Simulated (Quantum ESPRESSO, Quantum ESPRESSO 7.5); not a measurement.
## Tuning the work function of Ti(0001)

Aim: how a monolayer of each of several elements shifts the work function of Ti(0001).

Main program and level: Quantum ESPRESSO 7.5; plane-wave DFT, PBEsol, GBRV ultrasoft pseudopotentials (geometry by pw.x at PBE, GBRV ultrasoft).

Experimental background.

“Anisotropic work function of elemental crystals” (2019, arxiv:1902.07811) quotes from earlier work for Ti (polycrystalline sample, no single face): work function, loosely compared (polycrystalline sample, no single face) 4.33 eV.

### Step 1. Starting point

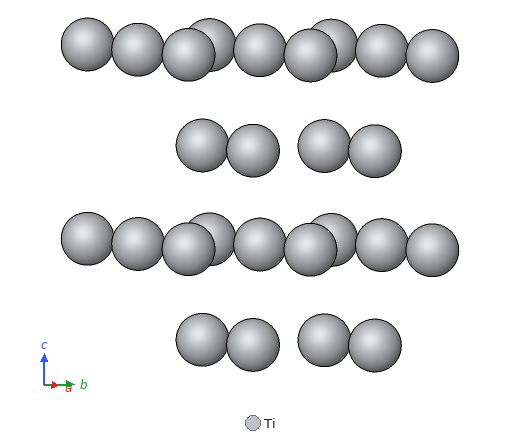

The cell as given, from the side, with the c axis up (titanium light grey). 2×2×1 cells are drawn. Some periodic images of atoms are drawn too.

The cell holds 4 atoms: 4 Ti. Cell: a = 2.950 Å, b = 2.950 Å, c = 23.027 Å, α = 90.0°, β = 90.0°, γ = 60.0°. It derives from Ti. Vacuum lies along c.

This is the clean slab. Each overlayer is one atom a surface cell, set on the top site and held there by symmetry.

This run has no spin polarisation, although Ti can carry a moment. A spin-polarised state was not tried and may lie lower.

### Step 2. Relaxing the ions, clean face, with nosym = False

A first try, with the settings that serve most slabs.

File clean.relax.try.in:

```
&control
  prefix = 'clean.relax'
  outdir = './out'
  pseudo_dir = './pseudo'
  nstep = 40
  forc_conv_thr = 0.001
  calculation = 'relax'
/
&system
  ibrav = 0
  nat = 4
  ntyp = 1
  ecutwfc = 40
  ecutrho = 200
  occupations = 'smearing'
  smearing = 'mv'
  degauss = 0.02
/
&electrons
  conv_thr = 1e-07
  mixing_beta = 0.4
  electron_maxstep = 120
  mixing_mode = 'local-TF'
/
&ions
/
ATOMIC_SPECIES
  Ti  47.8670  ti_pbe_v1.4.uspp.F.UPF
CELL_PARAMETERS angstrom
  2.95000000000000 0.00000000000000 0.00000000000000
  1.47500000000000 2.55477494116409 0.00000000000000
  0.00000000000000 0.00000000000000 23.02690000000000
ATOMIC_POSITIONS crystal
  Ti  0.666666666700 0.666666666700 0.347419756893 0 0 0
  Ti  0.000000000000 0.000000000000 0.449139918964 0 0 0
  Ti  0.666666666700 0.666666666700 0.550860081036
  Ti  0.000000000000 0.000000000000 0.652580243107
K_POINTS automatic
  12 12 1 0 0 0
```

The run is started by

```
$ OMP_NUM_THREADS=1 mpirun -n 4 pw.x -nk 4 -in clean.relax.try.in > clean.relax.try.out
```

Log:

```text
Program PWSCF v.7.5 starts
[citation notice left out]

     Parallel version (MPI & OpenMP), running on       4 processor cores
     Number of MPI processes:                 4
     Threads/MPI process:                     1

     MPI processes distributed on     1 nodes
[...]
Current dimensions of program PWSCF are:
     Max number of different atomic species (ntypx) = 10
     Max number of k-points (npk) =  40000
     Max angular momentum in pseudopotentials (lmaxx) =  4
     Message from routine setup:
     using ibrav=0 with symmetry is DISCOURAGED, use correct ibrav instead

     K-points division:     npool     =       4
     Subspace diagonalization in iterative solution of the eigenvalue problem:
     a serial algorithm will be used

     G-vector sticks info
     --------------------
     sticks:   dense  smooth     PW     G-vecs:    dense   smooth      PW
     Sum         433     349    109                56127    40123    7323

     Using Slab Decomposition

     bravais-lattice index     =            0
     lattice parameter (alat)  =       5.5747  a.u.
     unit-cell volume          =    1171.1344 (a.u.)^3
     number of atoms/cell      =            4
     number of atomic types    =            1
     number of electrons       =        48.00
     number of Kohn-Sham states=           29
     kinetic-energy cutoff     =      40.0000  Ry
     charge density cutoff     =     200.0000  Ry
     scf convergence threshold =      1.0E-07
     mixing beta               =       0.4000
     number of iterations used =            8  local-TF  mixing
     energy convergence thresh.=      1.0E-04
     force convergence thresh. =      1.0E-03
     Exchange-correlation=  SLA  PW   PBX  PBC
                           (   1   4   3   4   0   0   0)
     nstep                     =           40

[...]
PseudoPot. # 1 for Ti read from file:
     ./pseudo/ti_pbe_v1.4.uspp.F.UPF
     Pseudo is Ultrasoft + core correction, Zval = 12.0
     Generated by new atomic code, or converted to UPF format
     Using radial grid of  851 points,  6 beta functions with:
                l(1) =   0
                l(2) =   0
                l(3) =   1
                l(4) =   1
                l(5) =   2
                l(6) =   2
     Q(r) pseudized with  6 coefficients,  rinner =    1.000   1.000   1.000
                                                       1.000   1.000

     atomic species   valence    mass     pseudopotential
     Ti               12.00    47.86700     Ti( 1.00)

     12 Sym. Ops., with inversion, found ( 6 have fractional translation)

   Cartesian axes

     site n.     atom                  positions (alat units)
         1        Ti     tau(   1) = (   1.0000000   0.5773503   2.7118644  )
[...]
total cpu time spent up to now is        3.2 secs

     total energy              =    -477.11028382 Ry
     estimated scf accuracy    <       2.76297222 Ry

     iteration #  2     ecut=    40.00 Ry     beta= 0.40
[...]
negative rho (up, down):  3.240E-02 0.000E+00

[...]
total energy              =    -476.49832498 Ry
     estimated scf accuracy    <       1.18647177 Ry

[...]
iteration # 17     ecut=    40.00 Ry     beta= 0.40
[...]
negative rho (up, down):  7.136E-03 0.000E+00

[...]
total energy              =    -476.85831698 Ry
     estimated scf accuracy    <       0.00000388 Ry

     iteration # 18     ecut=    40.00 Ry     beta= 0.40
[...]
negative rho (up, down):  7.146E-03 0.000E+00

[...]
End of self-consistent calculation

          k = 0.0000 0.0000 0.0000 (  5031 PWs)   bands (ev):

   -54.0866 -54.0854 -53.8845 -53.8215 -30.5354 -30.4700 -30.1928 -30.0530
   -30.0530 -30.0524 -30.0524 -29.9215 -29.8705 -29.8705 -29.8235 -29.8235
    -2.8682  -1.9211  -0.7529   0.0866   2.7209   2.8574   3.1760   3.4093
     3.5715   3.5715   3.6097   3.6216   3.6217

[...]
the Fermi energy is     2.8748 ev

!    total energy              =    -476.85831711 Ry
     estimated scf accuracy    <       0.00000003 Ry
     smearing contrib. (-TS)   =      -0.00436883 Ry
     internal energy E=F+TS    =    -476.85394828 Ry

     The total energy is F=E-TS. E is the sum of the following terms:
     one-electron contribution =   -2991.62284283 Ry
     hartree contribution      =    1493.12196290 Ry
     xc contribution           =     -71.93576008 Ry
     ewald contribution        =    1093.58269173 Ry

     convergence has been achieved in  18 iterations

     negative rho (up, down):  7.146E-03 0.000E+00

     Forces acting on atoms (cartesian axes, Ry/au):

     atom    1 type  1   force =     0.00000000    0.00000000    0.02291862
     atom    2 type  1   force =     0.00000000    0.00000000   -0.02612772
     atom    3 type  1   force =     0.00000000    0.00000000    0.02612772
     atom    4 type  1   force =     0.00000000    0.00000000   -0.02291862

     Total force =     0.034755     Total SCF correction =     0.000536

     BFGS Geometry Optimization
     Energy error            =      1.1E-03 Ry
     Gradient error          =      2.6E-02 Ry/Bohr

     number of scf cycles    =   1
     number of bfgs steps    =   0

     energy             new  =    -476.8583171146 Ry

     new trust radius        =       0.0261277194 bohr
     new conv_thr            =       0.0000001000 Ry

ATOMIC_POSITIONS (crystal)
Ti               0.6666666667        0.6666666667        0.3474197569    0   0   0
Ti               0.0000000000        0.0000000000        0.4491399190    0   0   0
Ti               0.6666666667        0.6666666667        0.5514605176
Ti               0.0000000000        0.0000000000        0.6520535543

 %%%%%%%%%%%%%%%%%%%%%%%%%%%%%%%%%%%%%%%%%%%%%%%%%%%%%%%%%%%%%%%%%%%%%%%%%%%%%%
     Error in routine checkallsym (1):
     some of the original symmetry operations not satisfied
 %%%%%%%%%%%%%%%%%%%%%%%%%%%%%%%%%%%%%%%%%%%%%%%%%%%%%%%%%%%%%%%%%%%%%%%%%%%%%%

     stopping ...
[the rest left out]
```

It took 34 s on 4 MPI ranks of Arm Neoverse V1, shared host; peak memory 0.5 GiB.

This try failed: “checkallsym (1): some of the original symmetry operations not satisfied”.

The message: “checkallsym (1): some of the original symmetry operations not satisfied”. The slab starts symmetric, and holding atoms on one side alone breaks that symmetry at the first step; without symmetry the check falls away, at the price of more k points.

(Part 1 of 11 ends here.)

[Logs are printed without paths, hosts, clocks, repeated set-up lines and the standing remarks that a program may print on its own settings, such as how far it seeks lower states.]

[Hosts, paths, dates, database ids (printed as entryN), source tags and the programs' standing remarks are cut or masked in the printed files.]

[Maps of the electrostatic potential energy from the unnamed code leave out the sawtooth potential of an applied field or a dipole correction, so their vacuum need not be flat; planar profiles and work functions include it.]
